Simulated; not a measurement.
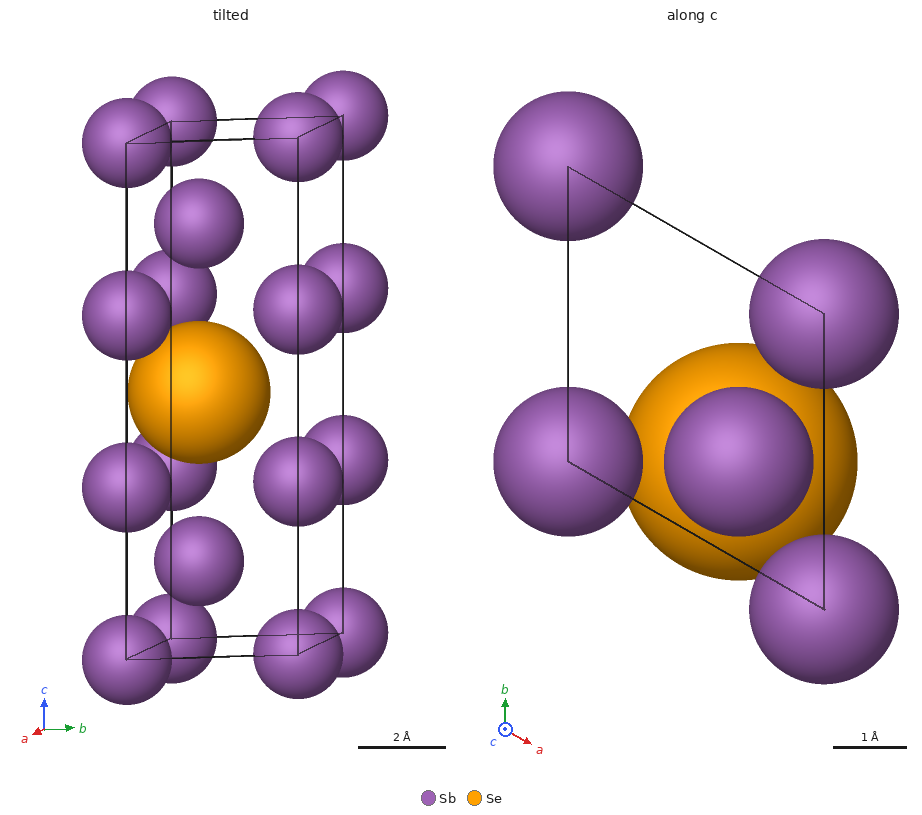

View slightly off an axis and along the c axis, drawn as a space-filling model. Lines trace the edges of the conventional unit cell. Cell: a = 4.10 Å, b = 4.10 Å, c = 12.03 Å, α = 90.00°, β = 90.00°, γ = 120.00°.

The structure was taken from a structure type filled with these elements by a generator (whether the compound takes this form wasn't checked). Earlier steps of the study may have refined or changed the cell and positions. It went into a calculation with the program.

> Notes on the structure:

The solid is Sb$_{5}$Se. It takes space group P-6m2 (No. 187) on a primitive hexagonal lattice. The cell has 6 atoms, namely 5 Sb, 1 Se. Se is surrounded by six Sb in a trigonal prismatic arrangement at about 3.1 Å. Not all metal-metal contacts are counted.

Calculation details: DFT PBE, scalar-relativistic, plane waves, PAW; 420 eV cutoff, k-points on a 12×12×4 grid, Gaussian smearing of 0.1 eV, no spin polarisation.

> How large a gap does the method give, if there is one?

A metal: bands cross the Fermi level.

> Predict the Bader charges.

Sb -0.09 to +0.34 e; Se -0.56 e.

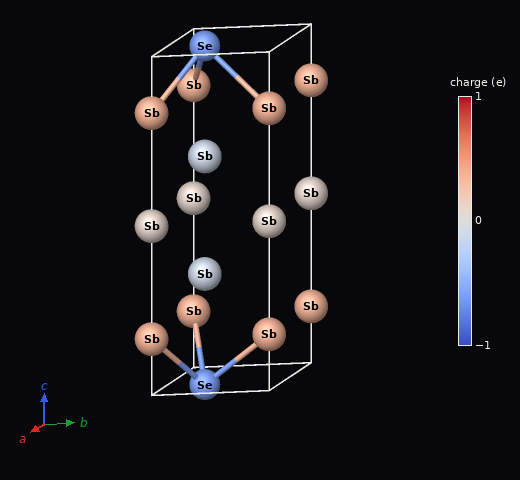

The atoms coloured by those charges. The run's cell of 6 atoms is drawn, so axes and origin can differ from the first picture.

> Is this an equilibrium geometry for the method given?

Yes. The largest force is 0.01 eV/Å. The pressure is 0.0 GPa, close to zero.

Timing: the PBE single point behind this (6 atoms in its input) took 2.9 min of wall time on one thread of Intel Xeon Platinum 8488C (Sapphire Rapids), with a peak memory of 1.1 GiB. Command: `dft run input.yaml --threads 1 --pin off --max-ram 2560MiB --backend cpu --events-out ev --progress --plain --runs-dir out`. The host was shared, so the time is rough. The program was a development build.
